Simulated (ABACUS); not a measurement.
**Single-point calculation at one volume of an equation of state, with input and output: BN (part 1 of 2)**

- system: BN (P6₃mc, 4 atoms in the cell)
- method: Kohn-Sham DFT of a periodic cell, HCTH407, unnamed-code NC PBE, no spin polarisation (ABACUS 3.10.1)

The structure derives from a Materials Project entry. It belongs to a series of runs on one base structure; here: volume scaled by 0.98.

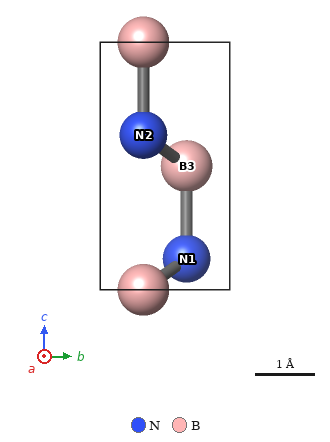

**Figure 1.** The structure as given in the input (ball-and-stick view of the cell of the calculation, along the a axis; atoms are numbered from 1 in the order of the input).

Results in brief

```json
{"quantity": "outcome", "value": "converged"}
{"quantity": "space group (tolerance 0.01 Å)", "value": "P6₃mc (186)"}
{"quantity": "electrons treated", "value": "16"}
{"quantity": "free energy", "value": "−761.4257 eV"}
{"quantity": "Fermi energy", "value": "12.164 eV"}
{"quantity": "gap on the k-point mesh", "value": "5.84 eV"}
{"quantity": "pressure", "value": "−3.52 GPa"}
{"quantity": "largest force (length of the vector)", "value": "0.050 eV/Å"}
{"quantity": "hardware", "value": "4 threads of AMD EPYC (Zen 4), 16 GiB of memory available, shared host"}
{"quantity": "wall time", "value": "5.5 s (CPU time 19 s)"}
{"quantity": "peak memory", "value": "0.36 GiB"}
```

Input file
```python
"""ABACUS run from a structure file: ASE reads it, the script writes STRU, KPT and INPUT."""
import re
import subprocess
import spglib
from ase import Atoms
from ase.io import read
from ase.units import Bohr

atoms = read("BN.cif")
cell, frac, numbers = spglib.standardize_cell((atoms.cell[:], atoms.get_scaled_positions(), atoms.numbers), to_primitive=True, symprec=1e-4)
atoms = Atoms(numbers=numbers, cell=cell, scaled_positions=frac, pbc=True)  # the primitive cell
atoms = atoms[(-atoms.numbers).argsort(kind="stable")]  # ABACUS lists atoms element by element
pseudo = {'N': 'N.upf', 'B': 'B.upf'}
orbital = {}
magmoms = None
kmesh = [10, 10, 5]
params = {
    'suffix': 'BN',
    'calculation': 'scf',
    'basis_type': 'pw',
    'pseudo_dir': './',
    'symmetry': 1,
    'dft_functional': 'GGA_XC_HCTH_407',
    'ecutwfc': 92,
    'pseudo_rcut': 10,
    'nspin': 1,
    'nbands': 12,
    'ks_solver': 'dav',
    'smearing_method': 'fd',
    'smearing_sigma': 0.00367493,
    'scf_thr': 1e-08,
    'scf_nmax': 100,
    'mixing_type': 'broyden',
    'mixing_beta': 0.7,
    'cal_force': 1,
    'cal_stress': 1,
    'kpar': 4,
}

symbols = atoms.get_chemical_symbols()
elements = list(dict.fromkeys(symbols))
lines = ["ATOMIC_SPECIES"] + [f"{e} {atoms.get_masses()[symbols.index(e)]:.4f} {pseudo[e]}" for e in elements]
if orbital:
    lines += ["", "NUMERICAL_ORBITAL"] + [orbital[e] for e in elements]
lines += ["", "LATTICE_CONSTANT", f"{1 / Bohr:.10f}", "", "LATTICE_VECTORS"]
lines += [" ".join(f"{x:.10f}" for x in v) for v in atoms.cell]
lines += ["", "ATOMIC_POSITIONS", "Direct"]
for e in elements:
    lines += ["", e, "0.0", str(symbols.count(e))]
    for i, p in enumerate(atoms.get_scaled_positions(wrap=False)):
        if symbols[i] == e:
            mag = "" if magmoms is None else " mag " + " ".join(str(x) for x in (magmoms[i] if isinstance(magmoms[i], list) else [magmoms[i]]))
            lines.append(" ".join(f"{x:.10f}" for x in p) + " 1 1 1" + mag)
open("STRU", "w").write("\n".join(lines) + "\n")
open("KPT", "w").write("K_POINTS\n0\nGamma\n%d %d %d 0 0 0\n" % tuple(kmesh))
open("INPUT", "w").write("INPUT_PARAMETERS\n" + "".join(f"{k:<20s}{v}\n" for k, v in params.items()))

done = subprocess.run(['mpirun', '-np', '4', 'abacus'])
if done.returncode:
    raise SystemExit(done.returncode)
log = open("OUT.BN/running_scf.log").read()
print("final energy (eV):", re.findall(r"FINAL_ETOT_IS (\S+)", log))
```

File BN.cif
```
data_BN
_cell_length_a 2.53679855
_cell_length_b 2.53679855
_cell_length_c 4.19848599
_cell_angle_alpha 90.00000000
_cell_angle_beta 90.00000000
_cell_angle_gamma 120.00000000
_space_group_name_H-M_alt 'P6_3mc'
_space_group_name_Hall 'P 6c -2c'
_space_group_IT_number 186
loop_
_space_group_symop_operation_xyz
'x,y,z'
'x-y,x,z+1/2'
'-y,x-y,z'
'-x,-y,z+1/2'
'-x+y,-x,z'
'y,-x+y,z+1/2'
'y,x,z+1/2'
'x,x-y,z'
'x-y,-y,z+1/2'
'-y,-x,z'
'-x,-x+y,z+1/2'
'-x+y,y,z'
loop_
_atom_site_label
_atom_site_type_symbol
_atom_site_symmetry_multiplicity
_atom_site_Wyckoff_symbol
_atom_site_fract_x
_atom_site_fract_y
_atom_site_fract_z
_atom_site_occupancy
N1 N 2 b 0.3333333333 0.6666666667 0.1252760000 1
B1 B 2 b 0.3333333333 0.6666666667 0.4997240000 1
```

File INPUT
```
INPUT_PARAMETERS
suffix              BN
calculation         scf
basis_type          pw
pseudo_dir          ./
symmetry            1
dft_functional      GGA_XC_HCTH_407
ecutwfc             92
pseudo_rcut         10
nspin               1
nbands              12
ks_solver           dav
smearing_method     fd
smearing_sigma      0.00367493
scf_thr             1e-08
scf_nmax            100
mixing_type         broyden
mixing_beta         0.7
cal_force           1
cal_stress          1
kpar                4
```

File STRU
```
ATOMIC_SPECIES
N 14.0070 N.upf
B 10.8100 B.upf

LATTICE_CONSTANT
1.8897261258

LATTICE_VECTORS
2.5367985500 0.0000000000 0.0000000000
-1.2683992750 2.1969319886 0.0000000000
0.0000000000 0.0000000000 4.1984859900

ATOMIC_POSITIONS
Direct

N
0.0
2
0.3333333333 0.6666666667 0.1252760000 1 1 1
0.6666666667 0.3333333333 0.6252760000 1 1 1

B
0.0
2
0.3333333333 0.6666666667 0.4997240000 1 1 1
0.6666666667 0.3333333333 0.9997240000 1 1 1
```

File KPT
```
K_POINTS
0
Gamma
10 10 5 0 0 0
```

Run as:
```bash
OMP_NUM_THREADS=1 python run_abacus.py > log
```

Log
```
ABACUS v3.10.1

               Atomic-orbital Based Ab-initio Computation at UStc

 ------------------------------------------------------------------------------------

 READING GENERAL INFORMATION
                           global_out_dir = OUT.BN/
                           global_in_card = INPUT
                               pseudo_dir = ./
                              orbital_dir =
                                    DSIZE = 4
                                    GSIZE = 1

 READING UNITCELL INFORMATION
                                    ntype = 2
                  lattice constant (Bohr) = 1.88973
              lattice constant (Angstrom) = 1

 READING ATOM TYPE 1
                               atom label = N
                      L=0, number of zeta = 1
                      L=1, number of zeta = 1
                      L=2, number of zeta = 1
             number of atom for this type = 2

 READING ATOM TYPE 2
                               atom label = B
                      L=0, number of zeta = 1
                      L=1, number of zeta = 1
                      L=2, number of zeta = 1
             number of atom for this type = 2

                        TOTAL ATOM NUMBER = 4
DIRECT COORDINATES
    atom                   x                   y                   z     mag                  vx                  vy                  vz
taud_N1            0.3333333333        0.6666666667        0.1252760000  0.0000        0.0000000000        0.0000000000        0.0000000000
taud_N2            0.6666666667        0.3333333333        0.6252760000  0.0000        0.0000000000        0.0000000000        0.0000000000
taud_B1            0.3333333333        0.6666666667        0.4997240000  0.0000        0.0000000000        0.0000000000        0.0000000000
taud_B2            0.6666666667        0.3333333333        0.9997240000  0.0000        0.0000000000        0.0000000000        0.0000000000

                          Volume (Bohr^3) = 157.904
                             Volume (A^3) = 23.3989

 Lattice vectors: (Cartesian coordinate: in unit of a_0)
              +2.5368                  +0                  +0
              -1.2684            +2.19693                  +0
                   +0                  +0            +4.19849
 Reciprocal vectors: (Cartesian coordinate: in unit of 2 pi/a_0)
            +0.394198            +0.22759                  -0
                   -0            +0.45518                  -0
                   +0                  -0           +0.238181
 The esolver type has been set to : ksdft_pw

                PAO radial cut off (Bohr) = 10

 Read in pseudopotential file is N.upf
                     pseudopotential type = NC
          exchange-correlation functional = PBE
                 nonlocal core correction = 1
                        valence electrons = 5
                                     lmax = 1
                           number of zeta = 2
                     number of projectors = 4
                           L of projector = 0
                           L of projector = 0
                           L of projector = 1
                           L of projector = 1
 XC functional updated to : GGA_XC_HCTH_407
          exchange-correlation functional = GGA_XC_HCTH_407
                PAO radial cut off (Bohr) = 10

 Read in pseudopotential file is B.upf
                     pseudopotential type = NC
          exchange-correlation functional = PBE
                 nonlocal core correction = 1
                        valence electrons = 3
                                     lmax = 1
                           number of zeta = 2
                     number of projectors = 4
                           L of projector = 0
                           L of projector = 0
                           L of projector = 1
                           L of projector = 1
 XC functional updated to : GGA_XC_HCTH_407
          exchange-correlation functional = GGA_XC_HCTH_407
     initial pseudo atomic orbital number = 16

 SETUP THE ELECTRONS NUMBER
             electron number of element N = 5
       total electron number of element N = 10
             electron number of element B = 3
       total electron number of element B = 6
            AUTOSET number of electrons:  = 16
                           occupied bands = 8
                                   NBANDS = 12
                                   NLOCAL = 36

 SETUP THE PLANE WAVE BASIS
 energy cutoff for charge/potential (unit:Ry) = 368
            fft grid for charge/potential = [ 30, 30, 50 ]
                        fft grid division = [ 1, 1, 1 ]
        big fft grid for charge/potential = [ 30, 30, 50 ]
                                     nbxx = 45000
                                     nrxx = 45000

 SETUP PLANE WAVES FOR CHARGE/POTENTIAL
                    number of plane waves = 18847
                         number of sticks = 583

 PARALLEL PW FOR CHARGE/POTENTIAL
     PROC   COLUMNS(POT)             PW
        1            583          18847
 --------------- sum -------------------
        1            583          18847
                            number of |g| = 960
                                  max |g| = 33.2587
                                  min |g| = 0

----------- Double Check Mixing Parameters Begin ------------
mixing_type: broyden
mixing_beta: 0.7
mixing_gg0: 1
mixing_gg0_min: 0.1
mixing_ndim: 8
----------- Double Check Mixing Parameters End ------------

 LATTICE VECTORS: (CARTESIAN COORDINATE: IN UNIT OF A0)
              +2.5368                  +0                  +0
              -1.2684            +2.19693                  +0
                   +0                  +0            +4.19849
                       right hand lattice = 1
                                   NORM_A = 2.5368
                                   NORM_B = 2.5368
                                   NORM_C = 4.19849
                           ALPHA (DEGREE) = 90
                           BETA  (DEGREE) = 90
                           GAMMA (DEGREE) = 120

 The lattice vectors have been changed (STRU_SIMPLE.cif)

(for optimal symmetric configuration:)
                             BRAVAIS TYPE = 4
                     BRAVAIS LATTICE NAME = 04. Hexagonal cell
                                    ibrav = 4
                                    IBRAV = 4
                                  BRAVAIS = HEXAGONAL CELL
                       LATTICE CONSTANT A = 2.5368
                                C/A RATIO = 1.65503
Original cell was already a primitive cell.
                        ROTATION MATRICES = 24
              PURE POINT GROUP OPERATIONS = 6
                   SPACE GROUP OPERATIONS = 12
                                       C2 = 0
                                       C3 = 2
                                       C4 = 0
                                       C6 = 0
                                       S1 = 3
                                       S3 = 0
                                       S4 = 0
                                       S6 = 0
                              POINT GROUP = C_3v
                                       C2 = 1
                                       C3 = 2
                                       C4 = 0
                                       C6 = 2
                                       S1 = 6
                                       S3 = 0
                                       S4 = 0
                                       S6 = 0
               POINT GROUP IN SPACE GROUP = C_6v

 SETUP K-POINTS
                                    nspin = 1
                   Input type of k points = Monkhorst-Pack(Gamma)
                                   nkstot = 500
                       right hand lattice = 1
(for reciprocal lattice: )
                             BRAVAIS TYPE = 4
                     BRAVAIS LATTICE NAME = 04. Hexagonal cell
                                    ibrav = 4
                       right hand lattice = 1
(for k-lattice: )
                             BRAVAIS TYPE = 4
                     BRAVAIS LATTICE NAME = 04. Hexagonal cell
                                    ibrav = 4
                       right hand lattice = 1
                        ROTATION MATRICES = 24
                               nkstot_ibz = 42
K-POINTS REDUCTION ACCORDING TO SYMMETRY
     IBZ    DIRECT_X    DIRECT_Y    DIRECT_Z  WEIGHT  ibz2bz
       1  0.00000000  0.00000000  0.00000000  0.0020       0
       2 -0.10000000  0.10000000  0.00000000  0.0120       1
       3 -0.20000000  0.20000000  0.00000000  0.0120       2
       4 -0.30000000  0.30000000  0.00000000  0.0120       3
       5 -0.40000000  0.40000000  0.00000000  0.0120       4
       6  0.50000000  0.50000000  0.00000000  0.0060       5
       7 -0.10000000  0.20000000  0.00000000  0.0120      11
       8 -0.20000000  0.30000000  0.00000000  0.0240      12
       9 -0.30000000  0.40000000  0.00000000  0.0240      13
      10  0.50000000  0.40000000  0.00000000  0.0240      14
      11 -0.20000000  0.40000000  0.00000000  0.0120      22
      12  0.50000000  0.30000000  0.00000000  0.0240      23
      13  0.40000000  0.40000000  0.00000000  0.0120      24
      14  0.40000000  0.30000000  0.00000000  0.0120      33
      15  0.00000000  0.00000000  0.20000000  0.0040     100
      16 -0.10000000  0.10000000  0.20000000  0.0240     101
      17 -0.20000000  0.20000000  0.20000000  0.0240     102
      18 -0.30000000  0.30000000  0.20000000  0.0240     103
      19 -0.40000000  0.40000000  0.20000000  0.0240     104
      20  0.50000000  0.50000000  0.20000000  0.0120     105
      21 -0.10000000  0.20000000  0.20000000  0.0240     111
      22 -0.20000000  0.30000000  0.20000000  0.0480     112
      23 -0.30000000  0.40000000  0.20000000  0.0480     113
      24  0.50000000  0.40000000  0.20000000  0.0480     114
      25 -0.20000000  0.40000000  0.20000000  0.0240     122
      26  0.50000000  0.30000000  0.20000000  0.0480     123
      27  0.40000000  0.40000000  0.20000000  0.0240     124
      28  0.40000000  0.30000000  0.20000000  0.0240     133
      29  0.00000000  0.00000000  0.40000000  0.0040     200
      30 -0.10000000  0.10000000  0.40000000  0.0240     201
[... 12 further k points ...]

                               nkstot now = 42
[... K-POINTS DIRECT COORDINATES: 42 rows ...]

           k-point number in this process = 11
       minimum distributed K point number = 10
[... stars of the k points ...]
```
